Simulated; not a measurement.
## A series of single points on GaP

System: GaP (P6₃mc, 4 atoms in the cell).
Method: DFT PBE, scalar-relativistic, plane waves, PAW, PAW set soft_1, no spin polarisation.

The 7 runs differ only in the geometry, by a strain of the cell at fixed fractional positions. Against run 4, the strain is εzz = η. The structure derives from a Materials Project entry.

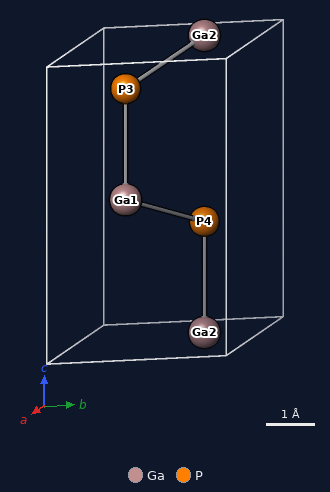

Figure 1. The structure of run 4 (ball-and-stick view of the cell of the calculation, seen slightly off an axis; atoms are numbered from 1 in the order of the input).

## Input of run 4
```yaml
crystal:
  lattice:
    - [3.8427, 0.0, 0.0]
    - [-1.92135, 3.3278758191, 0.0]
    - [0.0, 0.0, 6.3942652649]
  atoms:
    - { symbol: Ga, position: [0.6666666667, 0.3333333333, 0.4999502684] }
    - { symbol: Ga, position: [0.3333333333, 0.6666666667, 0.9999502684] }
    - { symbol: P, position: [0.6666666667, 0.3333333333, 0.8740497316] }
    - { symbol: P, position: [0.3333333333, 0.6666666667, 0.3740497316] }
basis:
  ecutwfc: 420
kpoints:
  mp_grid: { grid: [9, 9, 4] }
hamiltonian:
  xc: pbe
  pseudopotentials: { kind: paw, paw: { folder: soft_1 } }
scf:
  occupations: { method: gaussian, width: 0.05 }
output:
  forces: true
  stress: true
  eigenvalues: true
```

Command:
```bash
dft run input.yaml --threads 1 --pin off --max-ram 2048MiB --backend cpu --events-out ev --progress --plain --runs-dir out
```

Run 2 differs from it as follows:
```diff
-    - [0.0, 0.0, 6.3942652649]
+    - [0.0, 0.0, 5.8827]
```

## Results, with one run withheld

| run | strain parameter η (%) | free energy per atom, from the lowest run given (meV) | pressure (GPa) | gap on the mesh (eV) |
| --- | --- | --- | --- | --- |
| 1 | −11.9993 | 285.69 | 18.87 | 0.47 |
| 2 | −8.0004 | ? | ? | ? |
| 3 | −3.9999 | 25.61 | 5.58 | 1.16 |
| 4 | 0.0000 | 0.00 | 1.66 | 1.43 |
| 5 | 3.9994 | 15.82 | −1.09 | 1.21 |
| 6 | 7.9999 | 59.15 | −2.99 | 0.73 |
| 7 | 12.0004 | 119.94 | −4.26 | 0.35 |

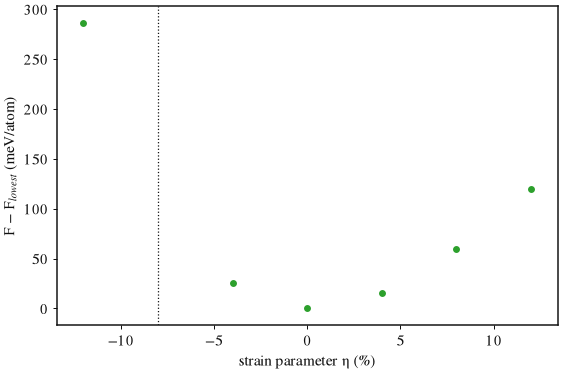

Figure 2. Free energy per atom of the runs given; the dotted line marks run 2.

Fit the runs given and predict run 2.

A cubic polynomial in the coordinate, fitted to the 6 runs given, misses them by at most 1.70 meV per atom. With x = η − 1.3334, it reads F = −0.24941 + 2.7415 x + 1.2468 x² − 0.042471 x³ (meV per atom). At run 2 it gives 117.32 meV per atom, and the run itself gives 111.97. The fit has its minimum at η = 0.2897 %. So low a polynomial doesn't follow these energies more closely. The gap on the mesh lies between 0.35 eV (run 7) and 1.43 eV (run 4); run 2 has 0.84 eV. These are gaps of this functional on this mesh, which can miss the band edges; they aren't the measured gap.

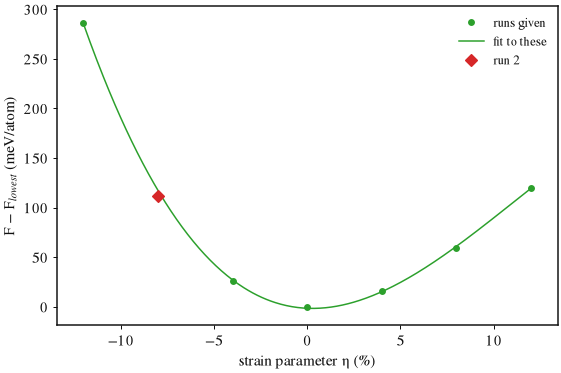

Figure 3. The fit and the withheld run.

## Output, shortened to warnings, some set-up lines, iterations and results (run 2)
```
Basis set: ecut = 420 eV, 1483 PW (Γ), exchange–correlation on 54×54×80 points (8 copies of the dense FFT grid, shifted against one another)
Symmetry: 12 space group operations
k-points: 36 of 324 (time reversal used)
Initial density: superposition of atomic densities (chi_scale 0.1, normalization cell, long waves kept (reshape's long-wave potential 0.00 eV rms))
[...]
SCF iter   1: F=—  HF=-9079.010772 eV  |F-HF|=—  |Δ(HF+E_count)|=         —  Δρ=4.97e-2  dr2=1.59e0  ethr=3.10e-3  ⟨swp⟩=6.7  Hψ=4191  notcnv=0
SCF iter   2: F=—  HF=-9078.704910 eV  |F-HF|=—  |Δ(HF+E_count)|=   3.06e-1  Δρ=2.83e-2  dr2=4.66e-1  ethr=3.10e-3  ⟨swp⟩=2.7  Hψ=1392  notcnv=0
SCF iter   3: F=—  HF=-9078.644753 eV  |F-HF|=—  |Δ(HF+E_count)|=   6.02e-2  Δρ=5.80e-3  dr2=2.55e-2  ethr=1.30e-3  ⟨swp⟩=3.0  Hψ=1585  notcnv=0
SCF iter   4: F=—  HF=-9078.630134 eV  |F-HF|=—  |Δ(HF+E_count)|=   1.46e-2  Δρ=2.51e-3  dr2=7.19e-3  ethr=7.07e-5  ⟨swp⟩=2.0  Hψ=1585  notcnv=0
SCF iter   5: F=—  HF=-9078.630940 eV  |F-HF|=—  |Δ(HF+E_count)|=   8.07e-4  Δρ=1.00e-3  dr2=9.42e-4  ethr=2.00e-5  ⟨swp⟩=2.0  Hψ=1564  notcnv=0
SCF iter   6: F=—  HF=-9078.632233 eV  |F-HF|=—  |Δ(HF+E_count)|=   1.29e-3  Δρ=1.46e-4  dr2=2.42e-5  ethr=2.62e-6  ⟨swp⟩=3.0  Hψ=1465  notcnv=0
SCF iter   7: F=—  HF=-9078.632296 eV  |F-HF|=—  |Δ(HF+E_count)|=   6.30e-5  Δρ=4.43e-5  dr2=1.37e-6  ethr=6.73e-8  ⟨swp⟩=2.2  Hψ=1241  notcnv=0
SCF iter   8: F=-9078.632301 eV  HF=-9078.632301 eV  |F-HF|=6.64e-8  |Δ(HF+E_count)|=   4.43e-6  Δρ=6.88e-6  dr2=3.28e-8  ethr=2.78e-10  ⟨swp⟩=5.8  Hψ=4533  notcnv=0
SCF 1 converged in 8 iterations: F = -9078.632301 eV  dr2 = 3.28e-8
SCF converged after 8 iterations
Free energy (F): -9078.632301 eV
Harris-Foulkes:  -9078.632301 eV  (|F-HF|=6.64e-8)
Internal energy: -9078.632301 eV  (E = F + TS)
E sigma→0 (E₀):  -9078.632301 eV
Fermi energy:    8.513512 eV
--- Per-component energies (eV) ---
  E_band       = -89.511434
  E_kinetic    = 367.147707
  E_local      = -3266.355290  (includes V_loc(G=0)·N_el)
  E_nonlocal   = -119.444222
  E_hartree    = 1999.025387
  E_xc         = -275.308013
  E_vxc        = -237.777664  (∫ρ·V_xc dr)
  E_paw        = -5100.362157  (= ΣΔE_a)
  E_vpaw       = -831.133503  (= ΣTr[D̂ρ^β])
  E_aug_tail   = -0.000404  (compensation charges beyond the density's cutoff)
  E_ewald      = -2683.335308
  E_smearing   = -0.000000  (= −TS)
  E_closure    = 0.000000  (closes the sum)
  Σ components = -9078.632301   (vs F -9078.632301, Δ=0.00e0)
--- Forces (eV/Å), atoms counted from 1 ---
  atom   1  Ga     0.00000000    -0.00000000    -1.10422246
  atom   2  Ga     0.00000000     0.00000000    -1.10422246
  atom   3  P      0.00000000     0.00000000     1.10425108
  atom   4  P     -0.00000000    -0.00000000     1.10425108
  max |Σ_I F_I| component: 5.72e-5 eV/Å
--- Stress (GPa, compression-positive) ---
        4.430707       0.000000       0.000000
        0.000000       4.430707       0.000000
        0.000000       0.000000      24.470051
  P = ⅓ Tr σ = 11.1105 GPa (111.105 kbar)
```

Cost: 7 timed runs behind this (PBE single point; inputs of 4 atoms) took 13 to 14 s of wall time each (median 13 s), on one thread of Arm Neoverse N1. The hosts were shared, so the times are rough. The program was a development build.
